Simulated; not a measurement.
# How many bands does the GW gap of KLaMgWO6 (F-43m) need?

Aim: see how the G0W0 gap of KLaMgWO6 (F-43m) on PBE moves with empty bands and screening cutoff, and what each rung costs.

Method: G0W0 on PBE, plane waves, PAW; PAW set soft_1.

## (1) The structure

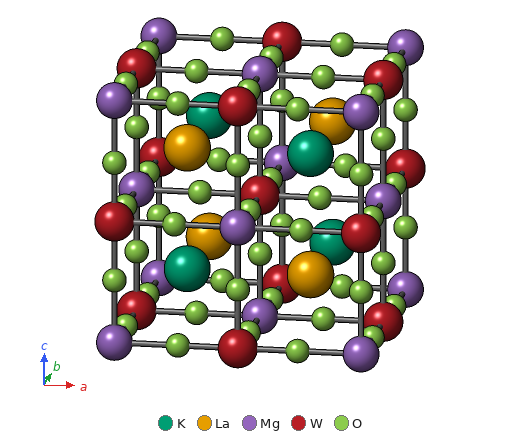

The cell as given, slightly off an axis (potassium teal, lanthanum orange, magnesium purple, tungsten red, oxygen green). This picture shows the conventional cell, with its axes. Some periodic images of atoms are drawn too.

As a file:

```cif
data_structure
_symmetry_space_group_name_H-M 'F-43m'
_symmetry_Int_Tables_number 216
_cell_length_a 7.9929
_cell_length_b 7.9929
_cell_length_c 7.9929
_cell_angle_alpha 90.000
_cell_angle_beta 90.000
_cell_angle_gamma 90.000
_cell_volume 510.63
loop_
_atom_site_label
_atom_site_type_symbol
_atom_site_symmetry_multiplicity
_atom_site_Wyckoff_symbol
_atom_site_fract_x
_atom_site_fract_y
_atom_site_fract_z
_atom_site_occupancy
K1 K 4 c 0.25000 0.25000 0.25000 1
La1 La 4 d 0.25000 0.25000 0.75000 1
Mg1 Mg 4 a 0.00000 0.00000 0.00000 1
W1 W 4 b 0.50000 0.00000 0.00000 1
O1 O 24 f 0.25713 0.00000 0.00000 1
```

The cell and positions are those that the Materials Project relaxed with its own functionals (PBE, PBE+U or r2SCAN), kept fixed. Spin-orbit coupling is left out unless a step names it.

## (2) 115 empty bands, screening to 54 eV

G0W0 replaces the xc potential by the self-energy, built once from these orbitals. Only a window of levels is corrected, while the sums run over the empty bands that the input names. This step takes PAW set soft_1 files.

Contents of input.yaml:

```yaml
crystal:
  lattice:
    - [0.0, 3.99643456, 3.99643456]
    - [3.99643456, 0.0, 3.99643456]
    - [3.99643456, 3.99643456, 0.0]
  atoms:
    - { symbol: K, position: [0.75, 0.75, 0.75] }
    - { symbol: La, position: [0.25, 0.25, 0.25] }
    - { symbol: Mg, position: [0.0, 0.0, 0.0] }
    - { symbol: W, position: [0.5, 0.5, 0.5] }
    - { symbol: O, position: [0.74286857, 0.25713143, 0.25713143] }
    - { symbol: O, position: [0.25713143, 0.74286857, 0.74286857] }
    - { symbol: O, position: [0.74286857, 0.74286857, 0.25713143] }
    - { symbol: O, position: [0.25713143, 0.25713143, 0.74286857] }
    - { symbol: O, position: [0.25713143, 0.74286857, 0.25713143] }
    - { symbol: O, position: [0.74286857, 0.25713143, 0.74286857] }
kpoints:
  mp_grid: { grid: [4, 4, 4] }
hamiltonian:
  xc: pbe
  pseudopotentials: { kind: paw, paw: { folder: soft_1 } }
scf:
  occupations: { method: fixed }
gw:
  n_empty_bands: 115
  ecut_chi: 54
  qp_bands: [v3, c3]
  qp_kpoints: band_edges
  screening: { model: contour_deformation }
```

On the command line:

```bash
$ dft run input.yaml --threads 2 --pin off --max-ram 92160MiB --backend cuda --events-out ev --progress --plain --runs-dir out --devices 1 --max-vram 13GiB
```

Numbers of over 12 decimals in the logs are rounded to 6 here.

Log:

```text
GPUs: using 1 of 1 available (devices: 1).
Engine: dft, x86_64-unknown-linux-gnu
Pseudopotentials: kind: paw
Pseudopotential: K, paw, valence charge 9, recommended cutoff 420 eV (normal), soft_1/K.paw
Pseudopotential: La, paw, valence charge 11, recommended cutoff 420 eV (normal), soft_1/La.paw
Pseudopotential: Mg, paw, valence charge 10, recommended cutoff 420 eV (normal), soft_1/Mg.paw
Pseudopotential: W, paw, valence charge 14, recommended cutoff 420 eV (normal), soft_1/W.paw
Pseudopotential: O, paw, valence charge 6, recommended cutoff 420 eV (normal), soft_1/O.paw
Functional definition: PBE
  parameter kappa = 0.804
  parameter beta = 0.066725
  exchange = pbe_x(kappa = kappa, mu = beta*pi^2/3)
  correlation = pbe_c(beta = beta)
device memory: the entry about to start is reckoned to put 1.9 GiB on a device that reports 40.1 GiB free (of which the cap on the GPU budget leaves the run 13.0 GiB)
GPU FFT provider: cuFFT
GPU libraries: cuBLAS 13.8.2, cuFFT 12.4.0, cuSOLVER 12.3.4
Crystal: 10 atoms, lattice volume = 127.658 Å³
Basis set: ecut = 420 eV, 2445 PW (Γ)
Bands: 50, of which v1, the nominal top of the filled ones, is band 40 counted from 1 (39 counted from 0)
Symmetry: 24 space group operations
Space group: F-43m (ITA 216), of the structure as read, at distance tolerance 5.0e-5 Å
k-points: 8 of 64 (time reversal used)
Non-local potential: K, projectors of the file, l = 0: 3, l = 1: 2, l = 2: 2
Non-local potential: La, projectors of the file, l = 0: 3, l = 1: 2, l = 2: 2, l = 3: 3
Non-local potential: Mg, projectors of the file, l = 0: 3, l = 1: 2, l = 2: 1
Non-local potential: W, projectors of the file, l = 0: 3, l = 1: 2, l = 2: 2, l = 3: 1
Non-local potential: O, projectors of the file, l = 0: 2, l = 1: 2, l = 2: 1
PAW form: soft (Blöchl's): semilocal exchange-correlation on the pseudo side does not see the compensation charge
PAW one-centre angular grid: K, 110 points (default); XC on 64 Gauss nodes
PAW one-centre angular grid: La, 590 points (default); XC on 64 Gauss nodes
PAW one-centre angular grid: Mg, 110 points (default); XC on 64 Gauss nodes
PAW one-centre angular grid: W, 590 points (default); XC on 64 Gauss nodes
PAW one-centre angular grid: O, 110 points (default); XC on 64 Gauss nodes
Initial density: superposition of atomic densities (chi_scale 0.1, normalization cell, long waves kept (reshape's long-wave potential 0.01 eV rms))
Initial wavefunctions: pseudopotential atomic-orbital guess
GPU buffer pool allocated for 64000 grid points (all kernels)
GPU transforms: local potential and band sums: pruned to the plane-wave sphere, on 40×40×40
Functional: x = pbe(κ = 0.804, μ = 0.219515), c = pbe(β = 0.066725)
SCF iter   1: F=—  HF=-23517.707006 eV  |F-HF|=—  |Δ(HF+E_count)|=         —  Δρ=8.23e-2  dr2=1.72e1  ethr=3.10e-3  ⟨swp⟩=4.0  Hψ=1317  notcnv=0  defer=24
preconditioner: auto → Resta (q_TF=auto, 2.524 Å⁻¹)  ε∞=7.1  [insulator: Δε(μ)=1.737 eV  Ē_g=10.280 eV  n_scr=26 (ndim 8)  ℏωp=25.5 eV  f_vac=0.000  ε∞_Penn≈7.1]
SCF iter   2: F=—  HF=-23513.959076 eV  |F-HF|=—  |Δ(HF+E_count)|=    3.75e0  Δρ=3.70e-2  dr2=2.18e0  ethr=3.10e-3  ⟨swp⟩=2.6  Hψ=833  notcnv=0  defer=27
SCF iter   3: F=—  HF=-23513.545686 eV  |F-HF|=—  |Δ(HF+E_count)|=   4.13e-1  Δρ=1.29e-2  dr2=2.20e-1  ethr=2.73e-3  ⟨swp⟩=4.5  Hψ=1172  notcnv=0  defer=33
SCF iter   4: F=—  HF=-23513.536643 eV  |F-HF|=—  |Δ(HF+E_count)|=   9.04e-3  Δρ=5.95e-3  dr2=5.09e-2  ethr=2.75e-4  ⟨swp⟩=3.1  Hψ=713  notcnv=0  defer=28
SCF iter   5: F=—  HF=-23513.536468 eV  |F-HF|=—  |Δ(HF+E_count)|=   1.76e-4  Δρ=2.18e-3  dr2=1.06e-2  ethr=6.37e-5  ⟨swp⟩=3.5  Hψ=596  notcnv=0  defer=59
SCF iter   6: F=—  HF=-23513.535415 eV  |F-HF|=—  |Δ(HF+E_count)|=   1.05e-3  Δρ=5.08e-4  dr2=6.67e-4  ethr=1.33e-5  ⟨swp⟩=2.2  Hψ=581  notcnv=0  defer=56
SCF iter   7: F=—  HF=-23513.535389 eV  |F-HF|=—  |Δ(HF+E_count)|=   2.61e-5  Δρ=1.58e-4  dr2=7.00e-5  ethr=8.33e-7  ⟨swp⟩=2.6  Hψ=662  notcnv=0  defer=60
SCF iter   8: F=—  HF=-23513.535374 eV  |F-HF|=—  |Δ(HF+E_count)|=   1.43e-5  Δρ=3.63e-5  dr2=3.30e-6  ethr=8.75e-8  ⟨swp⟩=2.1  Hψ=638  notcnv=0  defer=60
SCF iter   9: F=—  HF=-23513.535374 eV  |F-HF|=—  |Δ(HF+E_count)|=   4.39e-7  Δρ=1.36e-5  dr2=4.97e-7  ethr=4.13e-9  ⟨swp⟩=2.1  Hψ=696  notcnv=0  defer=59
SCF iter  10: F=-23513.535374 eV  HF=-23513.535374 eV  |F-HF|=6.49e-9  |Δ(HF+E_count)|=   3.33e-9  Δρ=2.81e-6  dr2=1.44e-8  ethr=1.25e-10  ⟨swp⟩=9.2  Hψ=1503  notcnv=0
SCF 1 converged in 10 iterations: F = -23513.535374 eV  dr2 = 1.44e-8
  greatest PAW one-centre occupation: 1.000 electrons in one spin orbital (limit 2), on the Mg atom at site 2 (counted from 0), in its partial waves of l = 0
device memory: the entry about to start is reckoned to put 2.4 GiB on a device that reports 40.1 GiB free (of which the cap on the GPU budget leaves the run 13.0 GiB)
NSCF: frozen V_eff on 8 k-points
the band table was solved once the SCF had ended and its energy, with any forces and stress, was formed, with the checks that follow a solve (1422 applications of the Hamiltonian). They found nothing against the state; the energy, forces and stress were not computed again (output.eigenvalues in the input reference)
[...]
E_kinetic    = 1937.433901
  E_local      = -5239.686064  (includes V_loc(G=0)·N_el)
  E_nonlocal   = 583.500257
  E_hartree    = 1910.628454
  E_xc         = -1003.172765
  E_vxc        = -1125.381312  (∫ρ·V_xc dr)
  E_paw        = -16052.233158  (= ΣΔE_a)
  E_vpaw       = -565.993619  (= ΣTr[D̂ρ^β])
  E_aug_tail   = 0.004767  (compensation charges beyond the density's cutoff)
  E_ewald      = -5650.010765
  E_smearing   = -0.000000  (= −TS)
  E_closure    = 0.000000  (closes the sum)
  Σ components = -23513.535374   (vs F -23513.535374, Δ=0.00e0)
--- Band table (eV; the first three rows and the last of 8) ---
  k-point 0: bands = [... 36 lower, 8.6172, 9.1109, 9.1109, 9.1109, 11.8624, 11.8624, 11.8624, 12.3522, ... 6 higher]
  k-point 1: bands = [... 36 lower, 8.4955, 8.8180, 8.8180, 8.9702, 11.9704, 12.0479, 12.0479, 12.3413, ... 6 higher]
  k-point 2: bands = [... 36 lower, 8.3038, 8.5378, 8.5378, 8.7910, 12.0397, 12.1327, 12.1327, 12.3359, ... 6 higher]
  k-point 7: bands = [... 36 lower, 7.9633, 8.0084, 8.5158, 8.7531, 12.0032, 12.2586, 12.2680, 12.2914, ... 6 higher]
--- G₀W₀: contour deformation, 6 samples at zero and on the imaginary axis and 1 off it, 64 q-points, 115 empty bands' worth ---
  eigenvalues of the whole cell's RPA ε∞ on this k-mesh (on a slab, of 1 + 4πα/V) = 4.7250, 4.7250, 4.7250; static W/v taken at q = 0 is 0.211639
  bands read: the sum over 155 bands ends inside a degenerate multiplet in 1 slot, whose members it reads at an even weight; the widest, k=0: bands 154 to 156 (counted from 1) at 2/3 each
  gw.qp_kpoints: band_edges: 8 of 8 stored k-points solved, in 1 pass; an edge of the gap read off the rows below is read off those points alone
  `?` marks the rows in doubt; gw_qp.tsv's column doubts and the gw_qp event give each row's grounds
    ik  band        ε_KS         Σx   Σc(E_QP)       V_xc       Z   E_QP_lin       E_QP  E_QP is
     0    38      9.1109   -25.9878     4.9359   -20.9312  0.7347     8.9900     8.9903  root
     0    39      9.1109   -25.9878     4.9359   -20.9312  0.7347     8.9900     8.9903  root
     0    40      9.1109   -25.9878     4.9359   -20.9312  0.7347     8.9900     8.9903  root
     0    41     11.8624   -14.8840    -4.1728   -20.6840  0.7761    13.5418    13.4897  root
     0    42     11.8624   -14.8840    -4.1728   -20.6840  0.7761    13.5418    13.4897  root
     0    43     11.8624   -14.8840    -4.1728   -20.6840  0.7761    13.5418    13.4897  root
     1    38      8.8180   -25.6472     4.9688   -20.4963  0.7331     8.6353     8.6359  root
     1    39      8.8180   -25.6472     4.9688   -20.4963  0.7331     8.6353     8.6359  root
     1    40      8.9702   -25.8586     4.9956   -20.7049  0.7324     8.8115     8.8120  root
     1    41     11.9704   -16.5985    -5.6378   -24.5889  0.7466    14.5537    14.3230  root ?
     1    42     12.0479   -16.3914    -5.5500   -24.2497  0.7483    14.5649    14.3561  root ?
     1    43     12.0479   -16.3914    -5.5500   -24.2497  0.7483    14.5649    14.3561  root ?
     2    38      8.5378   -25.6033     4.9774   -20.4192  0.7326     8.3302     8.3311  root
     2    39      8.5378   -25.6033     4.9774   -20.4192  0.7326     8.3302     8.3311  root
     2    40      8.7910   -25.7285     5.1270   -20.3784  0.7283     8.5669     8.5679  root
     2    41     12.0397   -17.9321    -6.9329   -27.7546  0.7231    15.3253    14.9293  root ?
     2    42     12.1327   -17.6988    -7.0476   -27.6851  0.7223    15.4447    15.0713  root ?
     2    43     12.1327   -17.6988    -7.0476   -27.6851  0.7223    15.4447    15.0713  root ?
     3    38      8.6920   -25.6979     5.0170   -20.4790  0.7323     8.4892     8.4900  root
     3    39      8.6920   -25.6979     5.0170   -20.4790  0.7323     8.4892     8.4900  root
     3    40      9.0870   -25.8974     4.9307   -20.8347  0.7350     8.9547     8.9550  root
     3    41     11.7173   -15.1400    -4.7443   -21.7999  0.7694    13.7210    13.6329  root
     3    42     12.2059   -18.6750    -7.8870   -29.6425  0.7079    15.8835    15.2864  root ?
     3    43     12.2059   -18.6750    -7.8870   -29.6425  0.7079    15.8835    15.2864  root ?
     4    38      8.2744   -25.1024     5.0707   -19.7569  0.7252     7.9979     7.9997  root
     4    39      8.4588   -25.6910     5.0594   -20.3994  0.7314     8.2255     8.2267  root
     4    40      8.8892   -25.6491     4.9663   -20.5081  0.7326     8.7139     8.7145  root
     4    41     11.8892   -16.6521    -5.8245   -24.9048  0.7455    14.5739    14.3174  root ?
     4    42     12.2430   -19.6854    -9.2681   -32.2711  0.6894    16.4753    15.5606  root ?
     4    43     12.2510   -19.5667    -9.2570   -32.1200  0.6892    16.4572    15.5473  root ?
     5    38      8.4686   -25.2691     4.9724   -20.0748  0.7291     8.2456     8.2467  root
     5    39      8.5661   -25.4027     5.0032   -20.1709  0.7311     8.3364     8.3375  root
     5    40      8.7821   -25.5625     5.0318   -20.3258  0.7298     8.5763     8.5772  root
     5    41     12.0343   -18.2124    -7.1868   -28.4271  0.7185    15.4852    15.0621  root ?
     5    42     12.1774   -18.5642    -7.7315   -29.3633  0.7110    15.8080    15.2450  root ?
     5    43     12.2068   -17.5987    -6.9637   -27.3702  0.7220    15.4162    15.0146  root ?
     6    38      8.3437   -25.7994     5.0408   -20.5242  0.7327     8.1082     8.1093  root
     6    39      8.3437   -25.7994     5.0408   -20.5242  0.7327     8.1082     8.1093  root
     6    40      9.0683   -25.8266     4.9496   -20.7234  0.7351     8.9143     8.9148  root
     6    41     11.6354   -15.4390    -5.0713   -22.5882  0.7655    13.8287    13.7133  root ?
     6    42     12.2763   -20.3316   -10.6172   -34.3836  0.6727    16.9440    15.7111  root ?
     6    43     12.2848   -20.3685   -10.2999   -34.0855  0.6758    16.8703    15.7019  root ?
     7    38      8.0084   -24.8790     5.2116   -19.3396  0.7170     7.6777     7.6806  root
     7    39      8.5158   -25.3569     4.9407   -20.2065  0.7314     8.3052     8.3061  root
     7    40      8.7531   -25.4499     4.9971   -20.2459  0.7306     8.5453     8.5462  root
     7    41     12.0032   -18.3404    -7.2174   -28.6036  0.7179    15.4914    15.0490  root ?
     7    42     12.2586   -18.2452    -7.4725   -28.6635  0.7116    15.7159    15.2044  root ?
     7    43     12.2680   -20.3286   -10.1909   -33.9462  0.6781    16.8371    15.6947  root ?
[key lines of the parts left out:]
SCF converged after 10 iterations
Free energy (F): -23513.535374 eV
Fermi energy:    9.110940 eV
```

Elapsed: 12 s, on 1 × NVIDIA H100 80GB HBM3 (shared by 6 runs) with 2 threads of AMD EPYC 7R13 (Zen 3), shared host; peak memory 1.2 GiB; 10 s of CPU time.

The column dr2 measures how far the density is from self-consistency, as an energy; F and HF (Harris–Foulkes) agree once it is small.

Numbers from this step:

```
bands summed                                 : 155
RPA ε∞ on this mesh (eigenvalues)            : 4.725, 4.725, 4.725
plane waves in the screening matrix          : 113
q-points in the mesh                         : 64
G0W0 gap on the mesh                         : 4.499 eV
k of the valence top                         : 0, 0, 0
k of the conduction bottom                   : 0, 0, 0
starting gap on the mesh                     : 2.524 eV
Z at the valence top                         : 0.7347
Z at the conduction bottom                   : 0.7761
least direct G0W0 gap on the computed points : 4.499 eV
```

The gap on the mesh goes from 2.52 eV to 4.50 eV, a correction of +1.97 eV, though a band edge has moved to another state.

## (3) 325 empty bands, screening to 108 eV

Another rung: the empty bands reach about as high as the screening cutoff, so the two stay in balance.

input.yaml, as its differences from that of step 2:

```diff
@@ -24,4 +24,4 @@
 gw:
-  n_empty_bands: 115
-  ecut_chi: 54
+  n_empty_bands: 325
+  ecut_chi: 108
   qp_bands: [v3, c3]
```

Log:

```text
GPUs: using 1 of 1 available (devices: 1).
[...]
GPU FFT provider: cuFFT
GPU libraries: cuBLAS 13.8.2, cuFFT 12.4.0, cuSOLVER 12.3.4
Crystal: 10 atoms, lattice volume = 127.658 Å³
Basis set: ecut = 420 eV, 2445 PW (Γ)
Bands: 50, of which v1, the nominal top of the filled ones, is band 40 counted from 1 (39 counted from 0)
Symmetry: 24 space group operations
[...]
k-points: 8 of 64 (time reversal used)
[...]
GPU buffer pool allocated for 64000 grid points (all kernels)
[...]
SCF iter   1: F=—  HF=-23517.707006 eV  |F-HF|=—  |Δ(HF+E_count)|=         —  Δρ=8.23e-2  dr2=1.72e1  ethr=3.10e-3  ⟨swp⟩=4.0  Hψ=1317  notcnv=0  defer=24
[...]
SCF iter  10: F=-23513.535374 eV  HF=-23513.535374 eV  |F-HF|=6.49e-9  |Δ(HF+E_count)|=   3.33e-9  Δρ=2.81e-6  dr2=1.44e-8  ethr=1.25e-10  ⟨swp⟩=9.2  Hψ=1503  notcnv=0
SCF 1 converged in 10 iterations: F = -23513.535374 eV  dr2 = 1.44e-8
[...]
NSCF: frozen V_eff on 8 k-points
[...]
G₀W₀ screening: q 1/8
[... further progress lines ...]
[...]
SCF converged after 10 iterations
Free energy (F): -23513.535374 eV
[...]
Internal energy: -23513.535374 eV  (E = F + TS)
E sigma→0 (E₀):  -23513.535374 eV
Fermi energy:    9.110940 eV
[...]
--- Band table (eV; the first three rows and the last of 8) ---
  k-point 0: bands = [... 36 lower, 8.6172, 9.1109, 9.1109, 9.1109, 11.8624, 11.8624, 11.8624, 12.3522, ... 6 higher]
[...]
0    42     11.8624   -14.8840    -4.5596   -20.6840  0.7691    13.1307    13.1028  root
     0    43     11.8624   -14.8840    -4.5596   -20.6840  0.7691    13.1307    13.1028  root
     1    38      8.8180   -25.6472     4.7259   -20.4963  0.7251     8.3893     8.3930  root
     1    39      8.8180   -25.6472     4.7259   -20.4963  0.7251     8.3893     8.3930  root
[...]
1    41     11.9704   -16.5985    -6.0121   -24.5889  0.7386    14.0844    13.9488  root ?
     1    42     12.0479   -16.3914    -5.9312   -24.2497  0.7403    14.0984    13.9750  root ?
     1    43     12.0479   -16.3914    -5.9312   -24.2497  0.7403    14.0984    13.9750  root ?
[...]
2    41     12.0397   -17.9321    -7.3993   -27.7546  0.7143    14.8096    14.4629  root ?
     2    42     12.1327   -17.6988    -7.5547   -27.6851  0.7134    14.9254    14.5643  root ?
     2    43     12.1327   -17.6988    -7.5547   -27.6851  0.7134    14.9254    14.5643  root ?
[...]
3    42     12.2059   -18.6750    -8.2663   -29.6425  0.6983    15.3367    14.9070  root ?
     3    43     12.2059   -18.6750    -8.2663   -29.6425  0.6983    15.3367    14.9070  root ?
[...]
6    41     11.6354   -15.4390    -5.4723   -22.5882  0.7585    13.3799    13.3123  root
[...]
6    43     12.2848   -20.3685   -10.5973   -34.0855  0.6653    16.2596    15.4045  root ?
     7    38      8.0084   -24.8790     5.0079   -19.3396  0.7096     7.4689     7.4769  root
     7    39      8.5158   -25.3569     4.6995   -20.2065  0.7237     8.0606     8.0649  root
     7    40      8.7531   -25.4499     4.7632   -20.2459  0.7226     8.3081     8.3123  root
     7    41     12.0032   -18.3404    -7.7028   -28.6036  0.7089    14.9624    14.5637  root ?
     7    42     12.2586   -18.2452    -7.9026   -28.6635  0.7023    15.1869    14.7743  root ?
     7    43     12.2680   -20.3286   -10.4933   -33.9462  0.6677    16.2266    15.3923  root ?
```

Run time: 15 s. Hardware: 1 × NVIDIA H100 80GB HBM3 (shared by 6 runs) with 2 threads; peak memory 1.5 GiB.

This step gave:

* bands summed: 365
* RPA ε∞ on this mesh (eigenvalues): 4.680, 4.680, 4.680
* plane waves in the screening matrix: 331
* q-points in the mesh: 64
* G0W0 gap on the mesh: 4.363 eV
* k of the valence top: 0, 0, 0
* k of the conduction bottom: 0, 0, 0
* starting gap on the mesh: 2.524 eV
* Z at the valence top: 0.7262
* Z at the conduction bottom: 0.7691
* least direct G0W0 gap on the computed points: 4.363 eV

Against the run with 4×4×4 mesh, 115 empty bands, screening to 54 eV, PAW set soft_1 files, the gap moves by −0.14 eV.

## (4) 700 empty bands, screening to 180 eV

input.yaml, as its differences from that of step 3:

```diff
@@ -24,4 +24,4 @@
 gw:
-  n_empty_bands: 325
-  ecut_chi: 108
+  n_empty_bands: 700
+  ecut_chi: 180.0
   qp_bands: [v3, c3]
```

Log:

```text
GPUs: using 1 of 1 available (devices: 1).
[...]
GPU FFT provider: cuFFT
GPU libraries: cuBLAS 13.8.2, cuFFT 12.4.0, cuSOLVER 12.3.4
Crystal: 10 atoms, lattice volume = 127.658 Å³
Basis set: ecut = 420 eV, 2445 PW (Γ)
Bands: 50, of which v1, the nominal top of the filled ones, is band 40 counted from 1 (39 counted from 0)
Symmetry: 24 space group operations
[...]
k-points: 8 of 64 (time reversal used)
[...]
7    39      8.5158   -25.3569     4.4870   -20.2065  0.7188     7.8426     7.8525  root
     7    40      8.7531   -25.4499     4.5500   -20.2459  0.7176     8.0895     8.0991  root
     7    41     12.0032   -18.3404    -7.8443   -28.6036  0.7049    14.7432    14.4222  root ?
     7    42     12.2586   -18.2452    -8.0335   -28.6635  0.6980    14.9674    14.6434  root ?
     7    43     12.2680   -20.3286   -10.6409   -33.9462  0.6630    16.0047    15.2446  root ?
[key lines of the parts left out:]
SCF converged after 10 iterations
Free energy (F): -23513.535374 eV
Fermi energy:    9.110940 eV
```

The job ended after 23 s (1 × NVIDIA H100 80GB HBM3 (shared by 6 runs) with 2 threads; peak memory 2.2 GiB; 35 s of CPU time).

Numbers from this step:

- bands summed: 740
- RPA ε∞ on this mesh (eigenvalues): 4.670, 4.670, 4.670
- plane waves in the screening matrix: 725
- G0W0 gap on the mesh: 4.392 eV
- k of the valence top: 0, 0, 0
- k of the conduction bottom: 0, 0, 0
- starting gap on the mesh: 2.524 eV
- least direct G0W0 gap on the computed points: 4.392 eV

Against the run with 4×4×4 mesh, 325 empty bands, screening to 108 eV, PAW set soft_1 files, the gap moves by +0.03 eV.

[end of part 1 of 2]

[Paths, hosts, dates, memory and timing lines, banners, echoed tables and standing remarks are left out of the program output.]

[Logs are printed without paths, hosts, clocks, repeated set-up lines and the standing remarks that a program may print on its own settings, such as how far it seeks lower states.]

[Runs of the session that timed out or met a known fault of the program may be left out.]

[Cells called generated may have been cut or substituted from an entry of the Crystallography Open Database or the Materials Project.]

[Hosts, paths, dates, database ids (printed as entryN), source tags and the programs' standing remarks are cut or masked in the printed files.]
